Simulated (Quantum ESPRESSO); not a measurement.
# Monolayer H-MoS2: surface electronic structure, part 6 of 9

Wanted: the bands by layer, the work function or ionisation potential, and valence spectra of monolayer H-MoS2.

What experiments report for this system:
- Band energy, valence band maximum at K above that at Gamma: 0.16 eV (scanning tunnelling spectroscopy; monolayer grown on HOPG; 77 K; Difference of STS thresholds assigned to K and Gamma; monolayer on graphite). “Determination of band alignment in the single-layer MoS2/WSe2 heterojunction”, 2015, pmc:4518320.
- Spin–orbit splitting, valence band splitting at K: 144 meV (ARPES, EDC fit, hv=31 eV; MBE-grown epitaxial monolayer islands on graphene/Ir(111); 20 K; From a fit to the energy distribution curve at K; supported on graphene/Ir(111)). “Narrow photoluminescence peak of epitaxial MoS2 on graphene/Ir(111)”, 2018, arxiv:1809.01886.
- Spin–orbit splitting, valence band splitting at K: 145 meV (ARPES; epitaxial monolayer on gold; Literature value cited from ref. 46; epitaxial monolayer on gold, substrate interaction possible). Quoted in “Excitons, trions and Rydberg states in monolayer MoS2 revealed by low temperature photocurrent spectroscopy”, 2020, arxiv:2004.02526.

Quantum ESPRESSO 7.5; DFT, PBE, plane waves, ultrasoft GBRV pseudopotentials, scalar-relativistic (the session's first sound run).

So far. Step 2 (The crystal that the slab is cut from: self-consistent …): At this level the gap is 0.96 eV on the k-mesh of the self-consistent run, which can miss the band edges.

## (8) Projected DOS and spectra

projwfc.x splits the states by atom and shell, which the spectra need, since each shell has its own cross section.

projwfc.in reads:

```
&projwfc
  prefix = 'pes'
  outdir = './tmp'
  filpdos = 'pes'
  ngauss = 0
  degauss = 0.00882
  DeltaE = 0.05
  Emin = -29.75
  Emax = 12.25
/
```

Command:

```bash
$ OMP_NUM_THREADS=1 mpirun -n 8 projwfc.x -in projwfc.in > projwfc.out
```

The log of the run:

```text
[banner, memory and clock lines left out]
Program PROJWFC v.7.5 starts

          URL

     ./tmp/pes.save/

     IMPORTANT: XC functional enforced from input :
     Exchange-correlation= PBE
                           (   1   4   3   4   0   0   0)
     Any further DFT definition will be discarded
     Please, verify this is what you really want

     negative rho (up, down):  2.467E-03 0.000E+00

     Gaussian broadening (read from input): ngauss,degauss=   0    0.008820

     Calling projwave ....
     one sub-group per band group will be used

     linear algebra parallelized on   4 procs

  Problem Sizes
  natomwfc =           21
  nx       =           11
  nbnd     =           21
  nkstot   =           19
  npwx     =          579
  nkb      =           54

     Atomic states used for projection
     (read from pseudopotential files):

     state #   1: atom   1 (S  ), wfc  1 (l=0 m= 1)
     state #   2: atom   1 (S  ), wfc  2 (l=1 m= 1)
     state #   3: atom   1 (S  ), wfc  2 (l=1 m= 2)
     state #   4: atom   1 (S  ), wfc  2 (l=1 m= 3)
     state #   5: atom   2 (Mo ), wfc  1 (l=0 m= 1)
     state #   6: atom   2 (Mo ), wfc  2 (l=1 m= 1)
     state #   7: atom   2 (Mo ), wfc  2 (l=1 m= 2)
     state #   8: atom   2 (Mo ), wfc  2 (l=1 m= 3)
     state #   9: atom   2 (Mo ), wfc  3 (l=2 m= 1)
     state #  10: atom   2 (Mo ), wfc  3 (l=2 m= 2)
     state #  11: atom   2 (Mo ), wfc  3 (l=2 m= 3)
     state #  12: atom   2 (Mo ), wfc  3 (l=2 m= 4)
     state #  13: atom   2 (Mo ), wfc  3 (l=2 m= 5)
     state #  14: atom   2 (Mo ), wfc  4 (l=0 m= 1)
     state #  15: atom   2 (Mo ), wfc  5 (l=1 m= 1)
     state #  16: atom   2 (Mo ), wfc  5 (l=1 m= 2)
     state #  17: atom   2 (Mo ), wfc  5 (l=1 m= 3)
     state #  18: atom   3 (S  ), wfc  1 (l=0 m= 1)
     state #  19: atom   3 (S  ), wfc  2 (l=1 m= 1)
     state #  20: atom   3 (S  ), wfc  2 (l=1 m= 2)
     state #  21: atom   3 (S  ), wfc  2 (l=1 m= 3)

 k =   0.0000000000  0.0000000000  0.0000000000
==== e(   1) =   -61.19376 eV ====
     psi = 0.961*[#   5]+0.015*[#  14]+0.010*[#   2]+0.010*[#  19]+0.002*[#   9]
          +0.001*[#   1]+0.001*[#  18]
    |psi|^2 = 1.000
==== e(   2) =   -35.34609 eV ====
     psi = 0.973*[#   6]+0.010*[#  15]+0.004*[#   1]+0.004*[#   2]+0.004*[#  18]
          +0.004*[#  19]
    |psi|^2 = 1.000
==== e(   3) =   -35.10564 eV ====
     psi = 0.486*[#   7]+0.486*[#   8]+0.013*[#  16]+0.013*[#  17]
    |psi|^2 = 1.000
==== e(   4) =   -35.10564 eV ====
     psi = 0.486*[#   7]+0.486*[#   8]+0.013*[#  16]+0.013*[#  17]
    |psi|^2 = 1.000
==== e(   5) =   -14.50915 eV ====
     psi = 0.402*[#  14]+0.283*[#   1]+0.283*[#  18]+0.018*[#   5]+0.006*[#   2]
          +0.006*[#  19]+0.002*[#   9]
    |psi|^2 = 0.999
==== e(   6) =   -13.19905 eV ====
     psi = 0.404*[#  15]+0.287*[#   1]+0.287*[#  18]+0.019*[#   6]
    |psi|^2 = 0.999
==== e(   7) =    -6.02254 eV ====
     psi = 0.306*[#   9]+0.274*[#   2]+0.274*[#  19]+0.039*[#  14]+0.037*[#   1]
          +0.037*[#  18]+0.019*[#   5]
    |psi|^2 = 0.985
==== e(   8) =    -2.90891 eV ====
     psi = 0.334*[#  12]+0.334*[#  13]+0.080*[#   3]+0.080*[#   4]+0.080*[#  20]
          +0.080*[#  21]
    |psi|^2 = 0.989
==== e(   9) =    -2.90891 eV ====
     psi = 0.334*[#  12]+0.334*[#  13]+0.080*[#   3]+0.080*[#   4]+0.080*[#  20]
          +0.080*[#  21]
    |psi|^2 = 0.989
==== e(  10) =    -2.19181 eV ====
     psi = 0.486*[#   2]+0.485*[#  19]+0.014*[#  15]+0.007*[#   6]
    |psi|^2 = 0.994
==== e(  11) =    -1.78386 eV ====
     psi = 0.283*[#  10]+0.283*[#  11]+0.105*[#   3]+0.105*[#   4]+0.105*[#  20]
          +0.105*[#  21]
    |psi|^2 = 0.986
==== e(  12) =    -1.78386 eV ====
     psi = 0.283*[#  10]+0.283*[#  11]+0.105*[#   3]+0.105*[#   4]+0.105*[#  20]
          +0.105*[#  21]
    |psi|^2 = 0.986
==== e(  13) =    -0.41711 eV ====
     psi = 0.628*[#   9]+0.166*[#   2]+0.166*[#  19]+0.006*[#   1]+0.006*[#  18]
          +0.002*[#   5]
    |psi|^2 = 0.975
==== e(  14) =     2.50812 eV ====
     psi = 0.201*[#  10]+0.201*[#  11]+0.141*[#   3]+0.141*[#   4]+0.141*[#  20]
          +0.141*[#  21]
    |psi|^2 = 0.966
==== e(  15) =     2.50812 eV ====
     psi = 0.201*[#  10]+0.201*[#  11]+0.141*[#   3]+0.141*[#   4]+0.141*[#  20]
          +0.141*[#  21]
    |psi|^2 = 0.966
==== e(  16) =     2.74635 eV ====
     psi = 0.165*[#  20]+0.165*[#  21]+0.165*[#   3]+0.165*[#   4]+0.156*[#  12]
          +0.156*[#  13]+0.008*[#  16]+0.008*[#  17]
    |psi|^2 = 0.989
[...]
psi = 0.165*[#  20]+0.165*[#  21]+0.165*[#   3]+0.165*[#   4]+0.156*[#  12]
          +0.156*[#  13]+0.008*[#  16]+0.008*[#  17]
[...]
psi = 0.033*[#  14]+0.011*[#   1]+0.011*[#  18]+0.010*[#   9]+0.002*[#   2]
          +0.002*[#  19]
[...]
psi = 0.078*[#  15]+0.025*[#   1]+0.025*[#  18]
[...]
psi = 0.208*[#  14]+0.067*[#   1]+0.067*[#  18]+0.018*[#   9]+0.016*[#   2]
          +0.016*[#  19]
[...]
psi = 0.212*[#  14]+0.062*[#   1]+0.062*[#  18]+0.014*[#   2]+0.014*[#  19]

[...]
k =   0.0000000000  0.0962250448  0.0000000000
[...]
+0.006*[#  14]+0.001*[#   9]
[...]
+0.004*[#  19]
[...]
psi = 0.486*[#   7]+0.486*[#   8]+0.012*[#  16]+0.012*[#  17]
[...]
+0.020*[#   5]+0.006*[#   2]+0.006*[#  19]+0.002*[#   9]+0.001*[#   3]
          +0.001*[#   4]+0.001*[#  20]+0.001*[#  21]
[...]
+0.004*[#  11]
[...]
+0.035*[#  18]+0.017*[#   5]+0.003*[#  12]+0.003*[#  13]+0.001*[#   3]
          +0.001*[#   4]+0.001*[#  16]+0.001*[#  17]+0.001*[#  20]+0.001*[#  21]

[...]
+0.082*[#  21]+0.016*[#  14]+0.006*[#   1]+0.006*[#  18]+0.002*[#  16]
          +0.002*[#  17]+0.001*[#   2]+0.001*[#  19]
[...]
+0.084*[#  21]+0.004*[#  16]+0.004*[#  17]
[...]
+0.040*[#   4]+0.040*[#  20]+0.040*[#  21]+0.020*[#  15]+0.002*[#   6]

[...]
+0.107*[#  21]
[...]
+0.081*[#   4]+0.081*[#  20]+0.081*[#  21]+0.005*[#   6]
[...]
+0.007*[#   1]+0.007*[#  18]+0.006*[#  16]+0.006*[#  17]+0.003*[#   3]
          +0.003*[#   4]+0.003*[#  20]+0.003*[#  21]
[...]
+0.115*[#  21]+0.018*[#   1]+0.018*[#  18]+0.009*[#  15]+0.005*[#   2]
          +0.004*[#  19]
[...]
+0.146*[#   4]+0.013*[#   9]+0.010*[#   2]+0.010*[#  19]+0.009*[#  14]
[...]
k =   0.0000000000  0.2886751345  0.0000000000
[...]
+0.001*[#   1]+0.001*[#  18]+0.001*[#   9]
[...]
+0.002*[#   4]+0.002*[#  19]+0.002*[#  20]+0.002*[#  21]
[...]
+0.001*[#   4]+0.001*[#  20]+0.001*[#  21]
[...]
+0.004*[#  21]+0.003*[#   9]
[...]
+0.003*[#   7]+0.003*[#   8]
[...]
+0.123*[#  21]+0.021*[#  16]+0.021*[#  17]
[...]
+0.006*[#  11]+0.005*[#  15]
[...]
+0.011*[#  18]+0.010*[#  16]+0.010*[#  17]+0.008*[#  14]
[...]
+0.007*[#  18]+0.005*[#  14]+0.002*[#  16]+0.002*[#  17]
[...]
+0.113*[#  21]+0.006*[#  16]+0.006*[#  17]
[...]
+0.002*[#   5]+0.002*[#  20]+0.002*[#  21]
[...]
psi = 0.061*[#  15]+0.009*[#  18]+0.006*[#   1]
[...]
k =   0.0000000000  0.3849001793  0.0000000000
[...]
+0.003*[#  16]+0.003*[#  17]+0.002*[#   1]+0.002*[#  18]
[...]
+0.002*[#   1]+0.002*[#  18]+0.001*[#   2]+0.001*[#  19]
[...]
+0.003*[#  21]+0.003*[#   9]
[...]
+0.004*[#   1]+0.004*[#  18]+0.003*[#  16]+0.003*[#  17]
[...]
k =   0.0000000000  0.4811252242  0.0000000000
[...]
+0.006*[#  17]+0.002*[#   1]+0.002*[#  18]+0.001*[#  14]
[...]
+0.004*[#  16]+0.004*[#  17]+0.003*[#   1]+0.003*[#  18]
[...]
+0.003*[#  20]+0.003*[#  21]+0.002*[#  10]+0.002*[#  11]
[...]
k =   0.0000000000 -0.5773502690  0.0000000000
[...]
+0.007*[#  17]+0.004*[#  14]+0.003*[#   1]+0.003*[#  18]
[...]
k =   0.0833333333  0.1443375673  0.0000000000
[...]
psi = 0.487*[#   7]+0.487*[#   8]+0.011*[#  16]+0.011*[#  17]
[...]
+0.057*[#   4]+0.057*[#  20]+0.057*[#  21]+0.030*[#  15]
[...]
+0.094*[#   4]+0.008*[#  16]+0.008*[#  17]+0.003*[#   9]
[...]
+0.089*[#  21]+0.049*[#  10]+0.049*[#  11]+0.007*[#   6]
[...]
k =   0.0833333333  0.2405626121  0.0000000000
[...]
k =   0.0833333333  0.3367876569  0.0000000000
[...]
k =   0.0833333333  0.4330127018  0.0000000000
[...]
k =   0.0833333333  0.5292377466  0.0000000000
[...]
k =   0.1666666667  0.2886751345  0.0000000000
[...]
k =   0.1666666667  0.3849001793  0.0000000000
[...]
k =   0.1666666667  0.4811252242  0.0000000000
[...]
k =   0.1666666667  0.5773502690  0.0000000000
[...]
+0.015*[#  21]+0.010*[#  12]+0.010*[#  13]+0.006*[#   5]
[...]
k =   0.2500000000  0.4330127018  0.0000000000
[...]
+0.003*[#   4]+0.003*[#  20]+0.003*[#  21]
[...]
+0.002*[#  16]+0.002*[#  17]+0.002*[#  18]+0.002*[#  14]
[...]
+0.001*[#   1]+0.001*[#   2]+0.001*[#  18]+0.001*[#  19]
[...]
+0.003*[#  16]+0.003*[#  17]+0.001*[#   1]+0.001*[#  18]
[...]
+0.005*[#  16]+0.005*[#  17]+0.003*[#   1]+0.003*[#  18]
[...]
k =   0.2500000000  0.5292377466  0.0000000000
[...]
+0.004*[#  21]+0.002*[#  16]+0.002*[#  17]
[...]
+0.003*[#  18]+0.001*[#  12]+0.001*[#  13]
[...]
+0.002*[#   2]+0.002*[#  19]
[...]
+0.141*[#  21]+0.005*[#  15]+0.003*[#   1]+0.003*[#  18]
[...]
+0.001*[#   1]+0.001*[#  18]
[...]
+0.006*[#  18]+0.006*[#   6]
[...]
+0.016*[#  15]+0.003*[#   6]
[...]
+0.006*[#   2]+0.006*[#  19]
[...]
+0.002*[#  16]+0.002*[#  17]
[...]
+0.004*[#   3]+0.004*[#   4]+0.004*[#  20]+0.004*[#  21]
[...]
+0.006*[#   2]+0.006*[#  19]+0.003*[#   9]+0.002*[#   1]+0.002*[#  18]

[...]
+0.016*[#  20]+0.016*[#  21]+0.010*[#   5]+0.010*[#  12]+0.010*[#  13]
          +0.004*[#   2]+0.004*[#  19]+0.003*[#   1]+0.003*[#  18]+0.003*[#   9]

[...]
+0.009*[#   2]+0.009*[#  19]+0.007*[#  12]+0.007*[#  13]+0.003*[#   3]
          +0.003*[#   4]+0.003*[#  20]+0.003*[#  21]+0.002*[#   9]
[...]
k =   0.3333333333  0.5773502690  0.0000000000
[...]
+0.004*[#  18]+0.002*[#  12]+0.002*[#  13]
[...]
+0.003*[#  21]+0.002*[#  12]+0.002*[#  13]
[...]
+0.004*[#  21]
[...]
+0.040*[#  13]+0.007*[#   2]+0.007*[#  19]+0.006*[#   7]+0.006*[#   8]

[...]
+0.002*[#  19]
[...]
+0.138*[#  21]
[...]
+0.122*[#  14]+0.005*[#   5]
[...]
+0.086*[#  17]+0.061*[#  12]+0.061*[#  13]+0.006*[#   7]+0.006*[#   8]

[...]
+0.059*[#  18]+0.011*[#  16]+0.011*[#  17]+0.005*[#   7]+0.005*[#   8]

[...]
+0.009*[#   6]
[...]
+0.043*[#  18]
[...]
psi = 0.384*[#  12]+0.384*[#  13]+0.051*[#   3]+0.051*[#   4]+0.051*[#  20]
          +0.051*[#  21]+0.012*[#  16]+0.012*[#  17]
[...]
==== e(  14) =     1.44723 eV ====
     psi = 0.804*[#   9]+0.054*[#  14]+0.030*[#   3]+0.030*[#   4]+0.030*[#  20]
          +0.030*[#  21]
    |psi|^2 = 0.980
==== e(  15) =     2.70415 eV ====
     psi = 0.243*[#  10]+0.243*[#  11]+0.105*[#   3]+0.105*[#   4]+0.105*[#  20]
          +0.105*[#  21]
    |psi|^2 = 0.904
==== e(  16) =     3.28792 eV ====
     psi = 0.321*[#  12]+0.321*[#  13]+0.154*[#   2]+0.154*[#  19]+0.009*[#   1]
          +0.009*[#  18]+0.006*[#  16]+0.006*[#  17]
    |psi|^2 = 0.980
==== e(  17) =     4.67961 eV ====
     psi = 0.280*[#  10]+0.280*[#  11]+0.169*[#   2]+0.169*[#  19]+0.048*[#   1]
          +0.048*[#  18]
    |psi|^2 = 0.993
==== e(  18) =     6.96465 eV ====
     psi = 0.178*[#  16]+0.178*[#  17]+0.031*[#  12]+0.031*[#  13]+0.014*[#   3]
          +0.014*[#   4]+0.014*[#  20]+0.014*[#  21]
    |psi|^2 = 0.477
==== e(  19) =     7.25406 eV ====
     psi = 0.334*[#  14]+0.026*[#   3]+0.026*[#   4]+0.026*[#  20]+0.026*[#  21]
          +0.016*[#   5]+0.009*[#   9]
    |psi|^2 = 0.463
==== e(  20) =     9.25279 eV ====
     psi = 0.001*[#  15]
    |psi|^2 = 0.001
==== e(  21) =    10.13146 eV ====
     psi = 0.217*[#  16]+0.217*[#  17]+0.021*[#   1]+0.021*[#  18]+0.014*[#  12]
          +0.014*[#  13]+0.013*[#   2]+0.013*[#  19]+0.002*[#   7]+0.002*[#   8]

    |psi|^2 = 0.532

Lowdin Charges:

     Atom #   1: total charge =   5.6823, s =  1.5635,
     Atom #   1: total charge =   5.6823, p =  4.1188, pz=  1.5074, px=  1.3057, py=  1.3057,
     Atom #   1: total charge =   5.6823, d =  0.0000, dz2=  0.0000, dxz=  0.0000, dyz=  0.0000, dx2-y2=  0.0000, dxy=  0.0000,
     Atom #   2: total charge =  14.4953, s =  2.3385,
     Atom #   2: total charge =  14.4953, p =  7.1693, pz=  2.3940, px=  2.3876, py=  2.3876,
     Atom #   2: total charge =  14.4953, d =  4.9875, dz2=  1.1050, dxz=  0.9285, dyz=  0.9285, dx2-y2=  1.0127, dxy=  1.0127,
     Atom #   3: total charge =   5.6823, s =  1.5634,
     Atom #   3: total charge =   5.6823, p =  4.1188, pz=  1.5074, px=  1.3057, py=  1.3057,
     Atom #   3: total charge =   5.6823, d =  0.0000, dz2=  0.0000, dxz=  0.0000, dyz=  0.0000, dx2-y2=  0.0000, dxy=  0.0000,
     Spilling Parameter:   0.0054
```

Wall time 1.2 s (8 MPI ranks of Arm Neoverse N1, shared host); 8.7 s of CPU time.

This step gave:

- gap from the DOS mesh: 1.782 eV
- share of occupied states in no projected shell: 0.0077 of the occupied states in the window

The DOS has structure finer than the step of the table below, so its rows give means over 2 eV, whole bins alone (the curve runs from -15.9 to 6.16 eV). Peaks (eV: height): total -12.1: 5.04, -3.8: 4.94, -3.2: 5.28, 2.7: 5; S 3p -5.0: 2.64, -3.8: 2.87, -3.2: 3.12, -1.7: 2.66; Mo 4d -3.2: 1.72, -0.7: 1.95, 2.3: 3.15, 2.7: 3.01; S 3s -12.1: 3.77; Mo 5p -12.5: 0.674, -12.2: 0.662, -3.8: 0.214, -3.2: 0.250.

Table of DOS by E, zero at the valence-band maximum; means over each step; values in states/eV/cell:

| E (eV) | total | S 3p | Mo 4d | S 3s | Mo 5p | Mo 5s |
| --- | --- | --- | --- | --- | --- | --- |
| -14 | 0.336 | 0.00712 | 0.00552 | 0.185 | 0.0666 | 0.0714 |
| -12 | 1.66 | 0.0219 | 0.162 | 1.18 | 0.270 | 0.0329 |
| -10 | 0 | 0 | 0 | 0 | 0 | 0 |
| -8 | 0 | 0 | 0 | 0 | 0 | 0 |
| -6 | 1.07 | 0.634 | 0.315 | 0.0199 | 0.0409 | 0.0500 |
| -4 | 2.46 | 1.46 | 0.713 | 0.113 | 0.104 | 0.0513 |
| -2 | 2.38 | 1.56 | 0.658 | 0.0486 | 0.0826 | 0.00860 |
| 0 | 1.09 | 0.387 | 0.637 | 0.0124 | 0.0331 | 0.00527 |
| 2 | 2.19 | 0.691 | 1.36 | 0.0363 | 0.0188 | 0.0171 |
| 4 | 1.81 | 0.725 | 0.900 | 0.0686 | 0.0154 | 0.00172 |

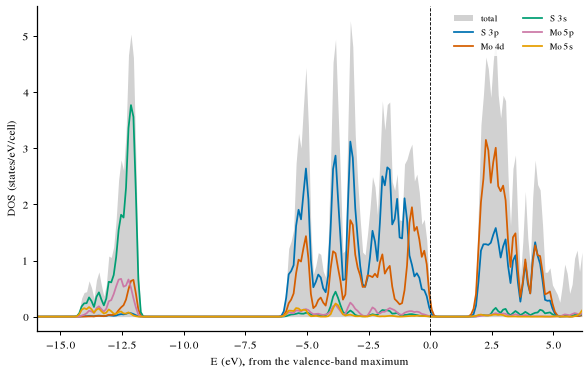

DOS, plotted against E.

This run's widths, added to any smearing of the DOS itself: Gaussian 0.15 eV, Lorentzian 0.05 eV plus 0.05 an eV of depth. Table of intensity by binding energy, zero at the valence-band maximum; values in % of the maximum within 13 eV:

| binding energy (eV) | 21.2 eV | 100 eV | 1486.7 eV | 5950 eV | 8047.8 eV |
| --- | --- | --- | --- | --- | --- |
| 0 | 24.6 | 10.5 | 21.6 | 6.95 | 5.22 |
| 2 | 70.3 | 81.3 | 70.2 | 25.3 | 20.2 |
| 4 | 60.3 | 75.8 | 68.2 | 31.2 | 27.2 |
| 6 | 9.88 | 12.7 | 10.7 | 4.69 | 4.10 |
| 8 | 0.727 | 1.41 | 1.66 | 1.23 | 1.18 |
| 10 | 0.289 | 2.32 | 3.50 | 3.35 | 3.33 |
| 12 | - | 54.0 | 87.6 | 86.9 | 86.9 |
| 14 | - | 9.51 | 14.8 | 16.3 | 16.7 |

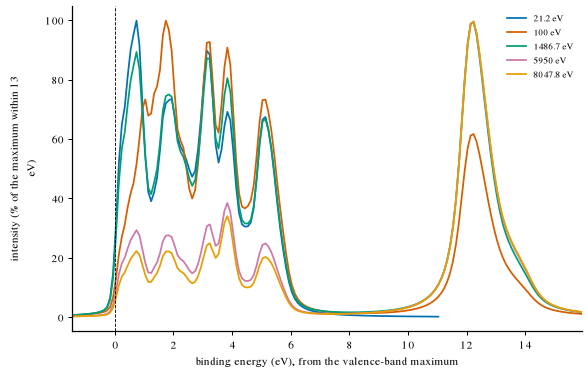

Intensity against binding energy.

Maxima picked by a test of local sharpness, so broad peaks and shoulders can be missing; peaks within 0.45 eV of a curve's cut are left out. Valence peaks, by row:

| photon energy (eV) | binding energy (eV) | height (% of the maximum within 13 eV) | main shell | its share (%) |
| --- | --- | --- | --- | --- |
| 21.2 | 5.116 | 68.03 | Mo 4d | 70.59 |
| 21.2 | 3.866 | 69.57 | Mo 4d | 66.93 |
| 21.2 | 3.166 | 91.27 | Mo 4d | 72.15 |
| 21.2 | 1.916 | 73.99 | Mo 4d | 66.03 |
| 21.2 | 0.7656 | 100 | Mo 4d | 87.32 |
| 100 | 12.22 | 62 | S 3s | 94.69 |
| 100 | 5.066 | 74.04 | S 3p | 89.31 |
| 100 | 3.866 | 91.1 | S 3p | 83.25 |
| 100 | 3.216 | 94.63 | S 3p | 88.65 |
| 100 | 1.716 | 100 | S 3p | 91.32 |
| 100 | 1.016 | 74.14 | S 3p | 92.34 |
| 1487 | 12.22 | 100 | S 3s | 86.8 |
| 1487 | 5.116 | 67.27 | Mo 4d | 59.09 |
| 1487 | 3.866 | 80.83 | Mo 4d | 47.67 |
| 1487 | 3.166 | 88.91 | Mo 4d | 61.28 |
| 1487 | 1.866 | 75.2 | Mo 4d | 51.97 |
| 1487 | 0.7656 | 89.68 | Mo 4d | 80.54 |
| 5950 | 12.22 | 100 | S 3s | 93.96 |
| 5950 | 5.116 | 25.01 | Mo 4d | 47.69 |
| 5950 | 3.816 | 38.49 | S 3s | 38.95 |
| 5950 | 3.216 | 31.76 | Mo 4d | 51 |
| 5950 | 1.866 | 27.62 | Mo 4d | 42.47 |
| 5950 | 0.7656 | 29.48 | Mo 4d | 73.52 |
| 8048 | 12.22 | 100 | S 3s | 94.73 |
| 8048 | 5.116 | 20.4 | Mo 4d | 42.13 |
| 8048 | 3.816 | 34.09 | S 3s | 44.35 |
| 8048 | 3.216 | 25.23 | Mo 4d | 46.24 |
| 8048 | 1.816 | 22.2 | Mo 4d | 36.83 |
| 8048 | 0.7656 | 22.41 | Mo 4d | 69.67 |

(Continued in part 7 of 9.)

[Logs are printed without paths, hosts, clocks, repeated set-up lines and the standing remarks that a program may print on its own settings, such as how far it seeks lower states.]

[Hosts, paths, dates, database ids (printed as entryN), source tags and the programs' standing remarks are cut or masked in the printed files.]

[Maps of the electrostatic potential energy from the unnamed code leave out the sawtooth potential of an applied field or a dipole correction, so their vacuum need not be flat; work functions include it.]
